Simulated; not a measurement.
# Al₂O₃: a line through a two-coordinate scan, part 2 of 2

Aim: follow the energy of Al₂O₃ (P-6m2, No. 187; 5 atoms in the cell) along one coordinate, normal strain along x, with the other held at amplitude of mode 1 (21i cm⁻¹) = −0.140 Å.

DFT PBE+D3(BJ), scalar-relativistic, plane waves, PAW. The steps go on from the part before.

### Step 7. Point (−0.140 Å, 2.33 %)

The input, input.yaml:

```yaml
crystal:
  lattice:
    - [2.9340528075, 0.0, 0.0]
    - [-1.4670264037, 2.4831078543, 0.0]
    - [0.0, 0.0, 7.295768275]
  atoms:
    - { symbol: Al, position: [-0.0489668487, 0.0, 0.1907631348] }
    - { symbol: Al, position: [0.0489668487, 0.0, 0.8092368652] }
    - { symbol: O, position: [0.2884957894, 0.6666666667, 0.2841164479] }
    - { symbol: O, position: [0.6666666667, 0.3333333333, 0.0] }
    - { symbol: O, position: [0.3781708773, 0.6666666667, 0.7158835521] }
basis:
  ecutwfc: 520.0
kpoints:
  mp_grid: { grid: [9, 9, 4] }
hamiltonian:
  xc: pbe
  dispersion: d3bj
scf:
  occupations: { method: gaussian, width: 0.05 }
output:
  forces: true
  stress: true
  eigenvalues: true
```

Started as:

```bash
$ dft run input.yaml --threads 1 --pin off --max-ram 2048MiB --backend cpu --events-out ev --progress --plain --runs-dir out
```

Standard output:

```text
Warning: RAYON_NUM_THREADS=1 ignored (pool sized by the plan → 1); use --threads N
Engine: dft, aarch64-unknown-linux-gnu
Pseudopotentials: kind: paw
Pseudopotential: Al, paw, valence charge 3, recommended cutoff 420 eV (normal), Al.paw
Pseudopotential: O, paw, valence charge 6, recommended cutoff 420 eV (normal), O.paw
Functional definition: PBE
  parameter kappa = 0.804
  parameter beta = 0.06672455060314922
  exchange = pbe_x(kappa = kappa, mu = beta*pi^2/3)
  correlation = pbe_c(beta = beta)
Crystal: 5 atoms, lattice volume = 53.154 Å³
Basis set: ecut = 520 eV, 1471 PW (Γ), exchange–correlation on 48×48×120 points (8 copies of the dense FFT grid, shifted against one another)
Bands: 17, of which v1, the nominal top of the filled ones, is band 12 counted from 1 (11 counted from 0)
Symmetry: 2 space group operations
Space group: C2 (ITA 5), of the structure as read, at distance tolerance 3.8e-5 Å
k-points: 95 of 324 (time reversal used)
Non-local potential: Al, projectors of the file, l = 0: 2, l = 1: 2, l = 2: 1
Non-local potential: O, projectors of the file, l = 0: 2, l = 1: 2, l = 2: 1
PAW form: soft (Blöchl's): semilocal exchange-correlation on the pseudo side does not see the compensation charge
PAW one-centre angular grid: Al, 110 points (default); XC on 64 Gauss nodes
PAW one-centre angular grid: O, 110 points (default); XC on 64 Gauss nodes
Initial density: superposition of atomic densities (neutral atoms: chi_scale 0, normalization atom), corrected by the library's trained network
Initial wavefunctions: pseudopotential atomic-orbital guess
Functional: x = pbe(κ = 0.804, μ = 0.2195149727645171), c = pbe(β = 0.06672455060314922)
SCF iter   1: F=—  HF=-2784.720857 eV  |F-HF|=—  |Δ(HF+E_count)|=         —  Δρ=3.32e-3  dr2=1.07e-2  ethr=1.77e-3  ⟨swp⟩=6.4  Hψ=9905  notcnv=0
preconditioner: auto → none  [insulator: Δε(μ)=4.316 eV  Ē_g=16.035 eV  σ=0.050 eV  W_gap=1.00  n_scr=4 (ndim 8)  ℏωp=25.0 eV  f_vac=0.096  D(μ)=0.00/eV (n_scr^D=0)  ε∞_Penn≈3.4]
SCF iter   2: F=—  HF=-2784.720726 eV  |F-HF|=—  |Δ(HF+E_count)|=   1.31e-4  Δρ=3.51e-3  dr2=6.15e-3  ethr=4.45e-5  ⟨swp⟩=2.2  Hψ=3750  notcnv=0  defer=95
SCF iter   3: F=—  HF=-2784.719375 eV  |F-HF|=—  |Δ(HF+E_count)|=   1.35e-3  Δρ=9.87e-4  dr2=2.17e-4  ethr=2.56e-5  ⟨swp⟩=2.2  Hψ=2607  notcnv=0
automatic band count: iteration 3 solves 16 bands in place of 17: the levels show a gap, and the empty bands left out lie too high to hold charge; the band table lists the bands solved (type scf.n_extra_bands for more)
SCF iter   4: F=—  HF=-2784.719509 eV  |F-HF|=—  |Δ(HF+E_count)|=   1.34e-4  Δρ=4.04e-4  dr2=3.63e-5  ethr=9.06e-7  ⟨swp⟩=2.0  Hψ=2390  notcnv=0
SCF iter   5: F=—  HF=-2784.719541 eV  |F-HF|=—  |Δ(HF+E_count)|=   3.19e-5  Δρ=9.98e-5  dr2=1.88e-6  ethr=1.51e-7  ⟨swp⟩=2.0  Hψ=2580  notcnv=0
SCF iter   6: F=—  HF=-2784.719542 eV  |F-HF|=—  |Δ(HF+E_count)|=   1.69e-6  Δρ=3.05e-5  dr2=1.80e-7  ethr=7.84e-9  ⟨swp⟩=2.0  Hψ=2377  notcnv=0
SCF iter   7: F=-2784.719543 eV  HF=-2784.719543 eV  |F-HF|=2.85e-9  |Δ(HF+E_count)|=   2.14e-7  Δρ=3.76e-6  dr2=3.00e-9  ethr=4.17e-10  ⟨swp⟩=6.6  Hψ=7708  notcnv=0
SCF 1 converged in 7 iterations: F = -2784.719543 eV  dr2 = 3.00e-9
SCF converged after 7 iterations
Free energy (F): -2784.719543 eV
Harris-Foulkes:  -2784.719543 eV  (|F-HF|=2.85e-9)
Internal energy: -2784.719543 eV  (E = F + TS)
E sigma→0 (E₀):  -2784.719543 eV
Fermi energy:    7.051444 eV
--- Per-component energies (eV) ---
  E_band       = -34.086730
  E_kinetic    = 584.483842
  E_local      = -1356.784796  (includes V_loc(G=0)·N_el)
  E_nonlocal   = 162.574195
  E_hartree    = 518.646398
  E_xc         = -304.858765
  E_vxc        = -345.814815  (∫ρ·V_xc dr)
  E_paw        = -1410.148738  (= ΣΔE_a)
  E_vpaw       = -115.841406  (= ΣTr[D̂ρ^β])
  E_aug_tail   = 0.002310  (compensation charges beyond the density's cutoff)
  E_ewald      = -977.684955
  E_disp       = -0.949034  (pairwise vdW)
  E_smearing   = -0.000000  (= −TS)
  E_closure    = -0.000000  (closes the sum)
  Σ components = -2784.719543   (vs F -2784.719543, Δ=0.00e0)
--- Forces (eV/Å), atoms counted from 1 ---
  atom   1  Al    -0.05651611    -0.30228178     0.23435881
  atom   2  Al     0.05651611    -0.30228178    -0.23435881
  atom   3  O      0.02432695     0.20399817    -0.21517687
  atom   4  O      0.00000000     0.19656623     0.00000000
  atom   5  O     -0.02432695     0.20399817     0.21517687
  max |Σ_I F_I| component: 1.00e-6 eV/Å
--- Stress (GPa, compression-positive) ---
       -9.111855       0.000000       0.171428
        0.000000      -2.753656      -0.000000
        0.171424      -0.000000      -0.752537
  P = ⅓ Tr σ = -4.2060 GPa (-42.060 kbar)
--- Band table (eV; the first three rows and the last of 95) ---
  k-point 0: bands = ["-13.9710", "-12.8471", "-11.7985", "-0.1692", "2.2900", "3.1416", "3.2328", "3.4445", "3.5337", "4.0383", "4.1243", "4.8238", "9.1801", "12.2262", "12.9092", "16.5747"]
  k-point 1: bands = ["-13.9609", "-12.8785", "-11.7737", "-0.2659", "2.5891", "3.1481", "3.2381", "3.4371", "3.5223", "4.0416", "4.1283", "4.5224", "9.4161", "12.0252", "12.8745", "16.7647"]
  k-point 2: bands = ["-13.9505", "-12.9091", "-11.7501", "-0.3521", "2.9837", "3.1534", "3.2437", "3.4326", "3.5091", "4.0448", "4.1231", "4.1323", "9.6760", "11.7853", "12.8560", "16.9307"]
  k-point 94: bands = ["-12.5972", "-11.9744", "-11.5244", "-0.4492", "-0.2949", "0.5587", "1.7586", "1.8881", "2.5611", "2.8505", "4.0820", "4.6316", "13.0893", "14.3632", "14.9600", "15.4509"]
```

Run time: 8.9 s. Hardware: 1 thread of Arm Neoverse V2, shared host; peak memory 0.39 GiB.

On the map this point reads 0.032 eV.

### Step 8. Point (−0.140 Å, 7.00 %)

Edit input.yaml of step 7 so:

```diff
@@ -2,4 +2,4 @@
   lattice:
-    - [2.9340528075, 0.0, 0.0]
-    - [-1.4670264037, 2.4831078543, 0.0]
+    - [3.0679531945, 0.0, 0.0]
+    - [-1.5339765973, 2.4831078543, 0.0]
     - [0.0, 0.0, 7.295768275]
```

Started as:

```bash
$ dft run input.yaml --threads 1 --pin off --max-ram 2048MiB --backend cpu --events-out ev --progress --plain --runs-dir out
```

Standard output:

```text
Warning: RAYON_NUM_THREADS=1 ignored (pool sized by the plan → 1); use --threads N
[... 9 set-up lines as earlier in the session ...]
Crystal: 5 atoms, lattice volume = 55.580 Å³
Basis set: ecut = 520 eV, 1511 PW (Γ), exchange–correlation on 48×48×120 points (8 copies of the dense FFT grid, shifted against one another)
Bands: 17, of which v1, the nominal top of the filled ones, is band 12 counted from 1 (11 counted from 0)
[... 2 set-up lines as earlier in the session ...]
k-points: 95 of 324 (time reversal used)
[... 8 set-up lines as earlier in the session ...]
SCF iter   1: F=—  HF=-2784.458936 eV  |F-HF|=—  |Δ(HF+E_count)|=         —  Δρ=3.31e-3  dr2=1.07e-2  ethr=1.77e-3  ⟨swp⟩=6.3  Hψ=9858  notcnv=0
preconditioner: auto → none  [insulator: Δε(μ)=3.691 eV  Ē_g=15.470 eV  σ=0.050 eV  W_gap=1.00  n_scr=4 (ndim 8)  ℏωp=24.4 eV  f_vac=0.095  D(μ)=0.00/eV (n_scr^D=0)  ε∞_Penn≈3.5]
SCF iter   2: F=—  HF=-2784.459135 eV  |F-HF|=—  |Δ(HF+E_count)|=   1.99e-4  Δρ=3.69e-3  dr2=7.17e-3  ethr=4.46e-5  ⟨swp⟩=2.2  Hψ=3728  notcnv=0  defer=95
SCF iter   3: F=—  HF=-2784.457585 eV  |F-HF|=—  |Δ(HF+E_count)|=   1.55e-3  Δρ=9.74e-4  dr2=2.16e-4  ethr=2.99e-5  ⟨swp⟩=2.3  Hψ=2620  notcnv=0
automatic band count: iteration 3 solves 16 bands in place of 17: the levels show a gap, and the empty bands left out lie too high to hold charge; the band table lists the bands solved (type scf.n_extra_bands for more)
SCF iter   4: F=—  HF=-2784.457755 eV  |F-HF|=—  |Δ(HF+E_count)|=   1.70e-4  Δρ=4.11e-4  dr2=3.98e-5  ethr=8.99e-7  ⟨swp⟩=2.0  Hψ=2367  notcnv=0
SCF iter   5: F=—  HF=-2784.457795 eV  |F-HF|=—  |Δ(HF+E_count)|=   4.00e-5  Δρ=1.01e-4  dr2=2.22e-6  ethr=1.66e-7  ⟨swp⟩=2.0  Hψ=2519  notcnv=0
SCF iter   6: F=—  HF=-2784.457797 eV  |F-HF|=—  |Δ(HF+E_count)|=   1.94e-6  Δρ=2.74e-5  dr2=1.73e-7  ethr=9.26e-9  ⟨swp⟩=2.0  Hψ=2373  notcnv=0
SCF iter   7: F=-2784.457797 eV  HF=-2784.457797 eV  |F-HF|=2.41e-9  |Δ(HF+E_count)|=   2.08e-7  Δρ=3.39e-6  dr2=2.82e-9  ethr=4.17e-10  ⟨swp⟩=6.7  Hψ=7866  notcnv=0
SCF 1 converged in 7 iterations: F = -2784.457797 eV  dr2 = 2.82e-9
SCF converged after 7 iterations
Free energy (F): -2784.457797 eV
Harris-Foulkes:  -2784.457797 eV  (|F-HF|=2.41e-9)
Internal energy: -2784.457797 eV  (E = F + TS)
E sigma→0 (E₀):  -2784.457797 eV
Fermi energy:    6.414155 eV
--- Per-component energies (eV) ---
  E_band       = -40.759343
  E_kinetic    = 579.789710
  E_local      = -1362.640248  (includes V_loc(G=0)·N_el)
  E_nonlocal   = 161.763074
  E_hartree    = 519.683111
  E_xc         = -303.586341
  E_vxc        = -344.153651  (∫ρ·V_xc dr)
  E_paw        = -1409.254105  (= ΣΔE_a)
  E_vpaw       = -114.888037  (= ΣTr[D̂ρ^β])
  E_aug_tail   = 0.002283  (compensation charges beyond the density's cutoff)
  E_ewald      = -969.308808
  E_disp       = -0.906475  (pairwise vdW)
  E_smearing   = -0.000000  (= −TS)
  E_closure    = 0.000000  (closes the sum)
  Σ components = -2784.457797   (vs F -2784.457797, Δ=0.00e0)
--- Forces (eV/Å), atoms counted from 1 ---
  atom   1  Al    -0.17634673    -0.75052748     0.56524896
  atom   2  Al     0.17634673    -0.75052748    -0.56524896
  atom   3  O      0.07699364     0.42557124    -0.59116464
  atom   4  O     -0.00000000     0.64991459     0.00000000
  atom   5  O     -0.07699364     0.42557124     0.59116464
  max |Σ_I F_I| component: 2.11e-6 eV/Å
--- Stress (GPa, compression-positive) ---
      -24.574889      -0.000000      -0.104440
       -0.000000      -7.983032      -0.000000
       -0.104445      -0.000000      -2.361161
  P = ⅓ Tr σ = -11.6397 GPa (-116.397 kbar)
--- Band table (eV; the first three rows and the last of 95) ---
  k-point 0: bands = ["-14.0761", "-12.9722", "-12.0109", "-0.3062", "2.0212", "2.6647", "2.8777", "3.0379", "3.2125", "3.5321", "3.7290", "4.5121", "8.2318", "11.3291", "11.8734", "15.9434"]
  k-point 1: bands = ["-14.0659", "-13.0046", "-11.9855", "-0.3994", "2.3085", "2.6722", "2.8759", "3.0371", "3.1991", "3.5355", "3.7338", "4.2075", "8.4743", "11.0948", "11.9015", "16.0646"]
  k-point 2: bands = ["-14.0554", "-13.0362", "-11.9614", "-0.4823", "2.6793", "2.6857", "2.8752", "3.0438", "3.1767", "3.5386", "3.7389", "3.8147", "8.7358", "10.8450", "11.9206", "16.1615"]
  k-point 94: bands = ["-12.8700", "-12.2294", "-11.8211", "-0.6603", "-0.5577", "0.3771", "1.4840", "1.5957", "2.2753", "2.5243", "3.7863", "4.3292", "12.1491", "13.5339", "14.1607", "14.8484"]
```

Wall time 9.1 s (1 thread of Arm Neoverse V2, shared host); peak memory 0.4 GiB.

That is 0.294 eV from the zero.

### Step 9. What came out

The summary covers parts 1 to 2.

| normal strain along x (%) | step | energy (eV) | slope (eV per %) | pressure (GPa) | band gap on the k-mesh (eV) | largest force on an atom (eV/Å) |
| --- | --- | --- | --- | --- | --- | --- |
| −7.00 | 3 | 0.448 | −0.14 | 19.6 | 5.55 | 1.55 |
| −4.67 | 4 | 0.193 | −0.08 | 12.3 | 5.23 | 0.94 |
| −2.33 | 5 | 0.048 | −0.04 | 5.9 | 4.91 | 0.43 |
| 0.00 | 6 | −0.00039 | 0.00 | 0.5 | 4.58 | 0.04 |
| 2.33 | 7 | 0.032 | 0.03 | −4.2 | 4.26 | 0.39 |
| 4.67 | – | 0.134 | 0.06 | −8.2 | 3.94 | 0.70 |
| 7.00 | 8 | 0.294 | 0.08 | −11.6 | 3.64 | 0.96 |

Energies count from the relaxed high-symmetry cell. Rows without a step come from runs not printed here or follow by symmetry. Slopes come from the forces (and the stress, where the cell changes), not from differences of energies.

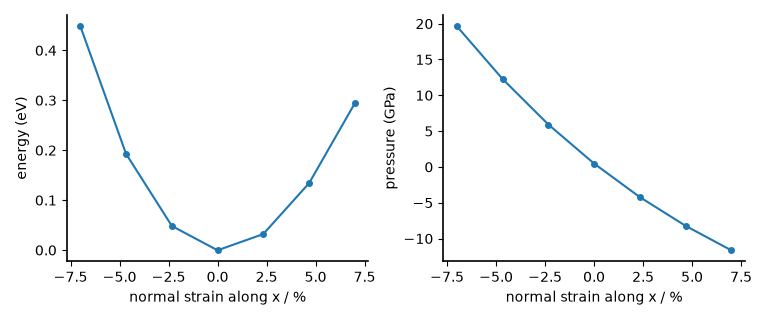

Energy and pressure along the line.

In words: Along the line the energy is lowest at 0.00 %, −0.00039 eV from the zero. Energies and slopes round the minimum, fitted together, put the minimum at 0.175 %, with a curvature of about 0.015 eV per %². The well is lopsided: two grid steps out, the energy rises by 0.193 eV towards smaller values and 0.134 eV towards larger ones. The highest point computed, at −7.00 %, lies 0.449 eV above the lowest. This is one cut through a surface in two coordinates; the map's lowest point lies off it. The reference is no minimum along the unstable mode, and wells on the map were not tested along the other modes.

The gaps are Kohn-Sham values of a semilocal functional, not quasiparticle or optical gaps. Such gaps usually fall short of the measured ones.
